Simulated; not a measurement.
# BN: energy over two strains

A grid of calculations on BN (P4_2/mnm, No. 136; 8 atoms in the cell), to see where the energy is lowest and how it rises around there.

Program: an electronic-structure code. Level of theory: DFT PBEsol, scalar-relativistic, plane waves, PAW. These are calculated values, not measurements.

12 further runs of the same task are left out: 12 set aside as unsound or not needed. Runs told in other sessions of the task aren't counted.

### Step 1. The structure to begin with

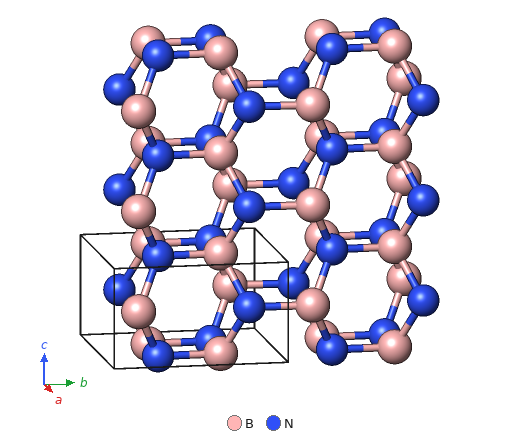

Start, viewed slightly off an axis; boron pink, nitrogen blue. 1×2×3 cells are drawn. Atoms on the faces are drawn again on the opposite ones.

Structure file:

```cif
data_structure
_symmetry_space_group_name_H-M 'P4_2/mnm'
_symmetry_Int_Tables_number 136
_cell_length_a 4.4242
_cell_length_b 4.4242
_cell_length_c 2.5504
_cell_angle_alpha 90.000
_cell_angle_beta 90.000
_cell_angle_gamma 90.000
_cell_volume 49.92
loop_
_atom_site_label
_atom_site_type_symbol
_atom_site_symmetry_multiplicity
_atom_site_Wyckoff_symbol
_atom_site_fract_x
_atom_site_fract_y
_atom_site_fract_z
_atom_site_occupancy
B1 B 4 f 0.17428 0.82572 0.50000 1
N1 N 4 g 0.81260 0.81260 0.50000 1
```

Source of the structure: the Materials Project (structure only).

### Step 2. A first look at the start

input.yaml reads:

```yaml
crystal:
  lattice:
    - [4.424223, 0.0, 0.0]
    - [0.0, 4.424223, 0.0]
    - [0.0, 0.0, 2.550356]
  atoms:
    - { symbol: B, position: [0.174283, 0.825717, 0.5] }
    - { symbol: B, position: [0.325717, 0.325717, 0.0] }
    - { symbol: B, position: [0.674283, 0.674283, 0.0] }
    - { symbol: B, position: [0.825717, 0.174283, 0.5] }
    - { symbol: "N", position: [0.812601, 0.812601, 0.5] }
    - { symbol: "N", position: [0.312601, 0.687399, 0.0] }
    - { symbol: "N", position: [0.687399, 0.312601, 0.0] }
    - { symbol: "N", position: [0.187399, 0.187399, 0.5] }
basis:
  ecutwfc: 520.0
kpoints:
  mp_grid: { grid: [4, 4, 8] }
hamiltonian:
  xc: pbesol
  pseudopotentials: { kind: paw, paw: { folder: soft_1 } }
scf:
  occupations: { method: gaussian, width: 0.1 }
output:
  forces: true
  stress: true
  eigenvalues: true
```

On the command line:

```
$ dft run input.yaml --threads 2 --pin off --max-ram 4096MiB --backend cpu --events-out ev --progress --plain --runs-dir out
```

The log of the run:

```text
Warning: <dir> the record states the generating functional pbe (its physics header spells it `PBE`), which answers neither for hamiltonian.xc's functional nor for the pbesol family's — results may be inconsistent (PPs are generated against a specific XC)
Warning: <dir> the record states the generating functional pbe (its physics header spells it `PBE`), which answers neither for hamiltonian.xc's functional nor for the pbesol family's — results may be inconsistent (PPs are generated against a specific XC)
Warning: RAYON_NUM_THREADS=2 ignored (pool sized by the plan → 2); use --threads N
Engine: dft, aarch64-unknown-linux-gnu
Pseudopotentials: kind: paw
Pseudopotential: B, paw, valence charge 3, recommended cutoff 420 eV (normal), <dir>
Pseudopotential: N, paw, valence charge 5, recommended cutoff 420 eV (normal), <dir>
Functional definition: PBEsol
  exchange = pbesol_x
  correlation = pbesol_c
Crystal: 8 atoms, lattice volume = 49.920 Å³
Basis set: ecut = 520 eV, 1341 PW (Γ), exchange–correlation on 72×72×40 points (8 copies of the dense FFT grid, shifted against one another)
Bands: 24, of which v1, the nominal top of the filled ones, is band 16 counted from 1 (15 counted from 0)
Symmetry: 16 space group operations
Space group: P42/mnm (ITA 136), of the structure as read, at distance tolerance 3.7e-5 Å
k-points: 30 of 128
Non-local potential: B, projectors of the file, l = 0: 2, l = 1: 2, l = 2: 1
Non-local potential: N, projectors of the file, l = 0: 2, l = 1: 2, l = 2: 1
PAW form: soft (Blöchl's): semilocal exchange-correlation on the pseudo side does not see the compensation charge
PAW frozen core: B, regenerated for the run's functional, and the local potential with it (the file was generated under x = pbe(κ = 0.804, μ = 0.2195149727645171), c = pbe(β = 0.06672455060314922))
PAW frozen core: N, regenerated for the run's functional, and the local potential with it (the file was generated under x = pbe(κ = 0.804, μ = 0.2195149727645171), c = pbe(β = 0.06672455060314922))
PAW one-centre angular grid: B, 110 points (default); XC on 64 Gauss nodes
PAW one-centre angular grid: N, 110 points (default); XC on 64 Gauss nodes
Initial density: superposition of atomic densities (chi_scale 0.1, normalization cell, long waves kept (reshape's long-wave potential 0.00 eV rms))
Initial wavefunctions: pseudopotential atomic-orbital guess
Functional: x = pbesol(κ = 0.804, μ = 0.12345679012345678), c = pbesol(β = 0.046)
SCF iter   1: F=—  HF=-2137.200335 eV  |F-HF|=—  |Δ(HF+E_count)|=         —  Δρ=1.38e-1  dr2=7.99e0  ethr=3.10e-3  ⟨swp⟩=5.9  Hψ=3262  notcnv=0  defer=6
preconditioner: auto → none  [insulator: Δε(μ)=6.183 eV  Ē_g=17.613 eV  σ=0.100 eV  W_gap=1.00  n_scr=10 (ndim 8)  ℏωp=29.7 eV  f_vac=0.000  D(μ)=0.00/eV (n_scr^D=0)  ε∞_Penn≈3.8]
SCF iter   2: F=—  HF=-2134.708517 eV  |F-HF|=—  |Δ(HF+E_count)|=    2.49e0  Δρ=6.07e-2  dr2=9.96e-1  ethr=3.10e-3  ⟨swp⟩=3.0  Hψ=1752  notcnv=0  defer=76
SCF iter   3: F=—  HF=-2134.475774 eV  |F-HF|=—  |Δ(HF+E_count)|=   2.33e-1  Δρ=2.13e-2  dr2=1.32e-1  ethr=3.10e-3  ⟨swp⟩=2.1  Hψ=1199  notcnv=0  defer=76
SCF iter   4: F=—  HF=-2134.455923 eV  |F-HF|=—  |Δ(HF+E_count)|=   1.99e-2  Δρ=2.49e-3  dr2=1.30e-3  ethr=4.11e-4  ⟨swp⟩=2.8  Hψ=1177  notcnv=0  defer=76
SCF iter   5: F=—  HF=-2134.456127 eV  |F-HF|=—  |Δ(HF+E_count)|=   2.05e-4  Δρ=3.98e-4  dr2=4.19e-5  ethr=4.05e-6  ⟨swp⟩=2.8  Hψ=1165  notcnv=0  defer=46
automatic band count: iteration 5 solves 23 bands in place of 24: the levels show a gap, and the empty bands left out lie too high to hold charge; the band table lists the bands solved (type scf.n_extra_bands for more)
SCF iter   6: F=—  HF=-2134.456123 eV  |F-HF|=—  |Δ(HF+E_count)|=   4.57e-6  Δρ=3.86e-5  dr2=3.20e-7  ethr=1.31e-7  ⟨swp⟩=2.1  Hψ=1071  notcnv=0  defer=46
SCF iter   7: F=-2134.456123 eV  HF=-2134.456123 eV  |F-HF|=2.98e-8  |Δ(HF+E_count)|=   1.41e-7  Δρ=1.16e-5  dr2=3.98e-8  ethr=3.13e-10  ⟨swp⟩=10.5  Hψ=3685  notcnv=0
SCF 1 converged in 7 iterations: F = -2134.456123 eV  dr2 = 3.98e-8
SCF converged after 7 iterations
Free energy (F): -2134.456123 eV
Harris-Foulkes:  -2134.456123 eV  (|F-HF|=2.98e-8)
Internal energy: -2134.456123 eV  (E = F + TS)
E sigma→0 (E₀):  -2134.456123 eV
Fermi energy:    12.677518 eV
--- Per-component energies (eV) ---
  E_band       = 78.521553
  E_kinetic    = 728.118187
  E_local      = -710.245549  (includes V_loc(G=0)·N_el)
  E_nonlocal   = 169.825530
  E_hartree    = 220.884770
  E_xc         = -368.454429
  E_vxc        = -457.264196  (∫ρ·V_xc dr)
  E_paw        = -794.845134  (= ΣΔE_a)
  E_vpaw       = -93.677384  (= ΣTr[D̂ρ^β])
  E_aug_tail   = -0.000130  (compensation charges beyond the density's cutoff)
  E_ewald      = -1379.910607
  E_core_change = 0.171239  (= ΣΔE_core)
  E_smearing   = -0.000000  (= −TS)
  E_closure    = -0.000000  (closes the sum)
  Σ components = -2134.456123   (vs F -2134.456123, Δ=0.00e0)
--- Forces (eV/Å), atoms counted from 1 ---
  atom   1  B     -0.00487336     0.00487336     0.00000000
  atom   2  B      0.00487336     0.00487336     0.00000000
  atom   3  B     -0.00487336    -0.00487336     0.00000000
  atom   4  B      0.00487336    -0.00487336     0.00000000
  atom   5  N      0.00628761     0.00628761     0.00000000
  atom   6  N      0.00628761    -0.00628761     0.00000000
  atom   7  N     -0.00628761     0.00628761     0.00000000
  atom   8  N     -0.00628761    -0.00628761     0.00000000
  max |Σ_I F_I| component: 4.16e-17 eV/Å
--- Stress (GPa, compression-positive) ---
       -5.777458       0.000000       0.000000
        0.000000      -5.777458       0.000000
        0.000000       0.000000      -5.851703
  P = ⅓ Tr σ = -5.8022 GPa (-58.022 kbar)
--- Band table (eV; the first three rows and the last of 30) ---
  k-point 0: bands = ["-9.6933", "-5.6640", "-5.6640", "-5.4130", "0.4986", "1.1160", "3.1103", "3.1103", "4.7179", "5.4460", "8.0341", "8.0341", "9.9012", "10.0924", "10.3158", "10.3158", "17.2937", "17.7992", "18.6941", "18.6941", "18.8021", "19.5992", "20.4505"]
  k-point 1: bands = ["-9.4466", "-5.4715", "-5.4715", "-5.2786", "0.5875", "1.4063", "3.3239", "3.3239", "4.4985", "4.5329", "7.0690", "7.0690", "9.0072", "9.7918", "10.0581", "10.0581", "16.2260", "18.7773", "18.9243", "18.9243", "19.7672", "19.8801", "21.5816"]
  k-point 2: bands = ["-8.7238", "-5.0264", "-4.9393", "-4.9393", "0.6422", "2.2606", "3.0756", "3.8138", "3.8607", "3.8607", "5.2147", "5.2147", "7.1956", "8.8229", "9.2455", "9.2455", "15.0392", "19.4069", "19.4069", "20.1866", "20.9839", "21.2078", "22.6867"]
  k-point 29: bands = ["-5.7131", "-5.7131", "-4.3779", "-4.3779", "0.0402", "0.0402", "1.1551", "1.1551", "5.0260", "5.0260", "6.7948", "6.7948", "7.3419", "7.3419", "7.8220", "7.8220", "16.4156", "16.4156", "17.1953", "17.1953", "18.5810", "18.5810", "20.1775"]
```

Run time: 3.1 s. Hardware: 2 threads of Arm Neoverse N1, shared host; peak memory 0.32 GiB.

From the probe: pressure -5.8 GPa, largest force 0.01 eV/Å, gap on this mesh 4.72 eV. The gap decides the next run's mesh: 6×6×10 points and a smearing of 0.02 eV.

(Part 1 of 3 ends here.)
